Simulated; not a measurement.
**Run report: C$_{3}$H$_{16}$BNSi$_{2}$, single-point calculation**

C$_{3}$H$_{16}$BNSi$_{2}$, computed with RKS PBE-QIDH (frozen core)/def2-TZVPP.

The geometry is the product side of a reaction. The reaction was set up to form B1–N6 and C2–H5 and to break B1–C2 and H5–N6 (atoms counted from 1 in the order of the input); sticks are drawn by distance alone. The geometry comes from this level: PBE0-D4/def2-TZVP.

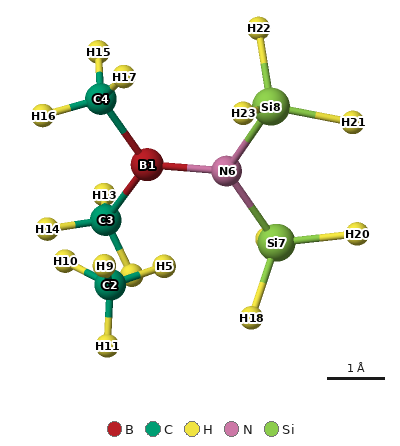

Figure 1. The structure as given in the input (ball-and-stick view, seen at a tilt; atoms are numbered from 1 in the order of the input). Bond lengths as drawn: B–C 1.58 Å, B–N 1.44 Å, C–H 1.09 to 1.10 Å, H–Si 1.48 to 1.49 Å and N–Si 1.75 Å.

Input
```yaml
crystal:
  periodic: [false, false, false]
  atoms:
    - {symbol: B, position_ang: [-0.909015, -0.024701, -0.258147]}
    - {symbol: C, position_ang: [1.745748, -2.155820, 0.805733]}
    - {symbol: C, position_ang: [-1.052220, -0.821898, -1.612994]}
    - {symbol: C, position_ang: [-1.795789, -0.458592, 0.973516]}
    - {symbol: H, position_ang: [1.757810, -1.077788, 0.649183]}
    - {symbol: N, position_ang: [-0.047559, 1.121947, -0.171556]}
    - {symbol: Si, position_ang: [0.877421, 1.602502, -1.575697]}
    - {symbol: Si, position_ang: [0.041605, 2.010847, 1.331796]}
    - {symbol: H, position_ang: [1.983739, -2.374201, 1.846329]}
    - {symbol: H, position_ang: [0.755980, -2.546892, 0.571060]}
    - {symbol: H, position_ang: [2.483674, -2.625280, 0.155933]}
    - {symbol: H, position_ang: [-0.191919, -0.769023, -2.285817]}
    - {symbol: H, position_ang: [-1.907104, -0.415300, -2.169562]}
    - {symbol: H, position_ang: [-1.275750, -1.877214, -1.439865]}
    - {symbol: H, position_ang: [-2.783000, 0.012639, 0.877214]}
    - {symbol: H, position_ang: [-1.972781, -1.536634, 0.984915]}
    - {symbol: H, position_ang: [-1.411526, -0.173096, 1.956590]}
    - {symbol: H, position_ang: [1.868237, 0.559116, -1.949344]}
    - {symbol: H, position_ang: [-0.008126, 1.851855, -2.741948]}
    - {symbol: H, position_ang: [1.606835, 2.853451, -1.251441]}
    - {symbol: H, position_ang: [0.922499, 3.187769, 1.129432]}
    - {symbol: H, position_ang: [-1.301169, 2.483709, 1.755920]}
    - {symbol: H, position_ang: [0.612409, 1.172602, 2.418753]}
basis:
  gaussian: {orbitals: def2-TZVPP}
hamiltonian: {xc: {name: PBE-QIDH}}
```

Machine: 4 CPU threads and a GPU, shared host.

Launched with:
```bash
dft run in.yaml --threads 4 --pin off --events-out ev --progress --plain --max-ram 66560MiB --backend cuda --devices 0, --max-vram 37GiB
```

What the program printed
```
Functional definition: PBE-QIDH
  name "PBE-QIDH"
  cite "Brémond, Sancho-García, Pérez-Jiménez & Adamo, J. Chem. Phys. 141, 031101 (2014) doi:10.1063/1.4890314"
  cite "Perdew, Burke & Ernzerhof, Phys. Rev. Lett. 77, 3865 (1996) doi:10.1103/PhysRevLett.77.3865"
  parameter a = 3^(-1/3)
  parameter c = 1/3
  exchange = (1 - a)*pbe_x + a*exact_x
  correlation = (1 - c)*pbe_c + c*(mp2_os + mp2_ss)
2632 factors; integrals over basis functions are off by at most 1.1e-3 eV
mean field evaluation 1: about -21259.3471 eV, gradient 6.3e1 eV
mean field evaluation 2: about -21259.5758 eV, gradient 6.3e1 eV
mean field evaluation 4: about -21268.3037 eV, gradient 7.6e0 eV
mean field evaluation 8: about -21268.4381 eV, gradient 3.6e-1 eV
mean field evaluation 16: about -21268.4384 eV, gradient 7.5e-5 eV
mean field -21268.43844964 eV, -781.6006967589 hartree, gradient 4.3e-6 eV, S^2 0.000000; 0 other end points of the search recorded, 0 dependent functions left out
15 core orbitals not correlated: weight in the atoms' cores, before any rotation towards them, 1.000 or more for the frozen orbitals, at most 0.000 for the correlated occupied ones
reference -21268.43846843 eV, -781.6006974494 hartree; 22, 22 occupied and 426, 426 virtual orbitals, 2632 factors
second order -34.56903042 eV of doubles, -0.00000000 eV of singles
Total energy: -21279.96147857 eV, -782.0241602614 hartree
```

Key numbers

```tsv
quantity	value
outcome	converged
total energy	−21279.9615 eV
mean-field energy	−21268.4385 eV
SCF solution under orbital rotations	stable
wall time	7.5 s (CPU time 6.7 s)
peak memory	2.3 GiB
```

Hardware used: one NVIDIA H100 GPU, with 4 threads of AMD EPYC 7R13. The machine and GPU were shared with other jobs. The program was a development build.
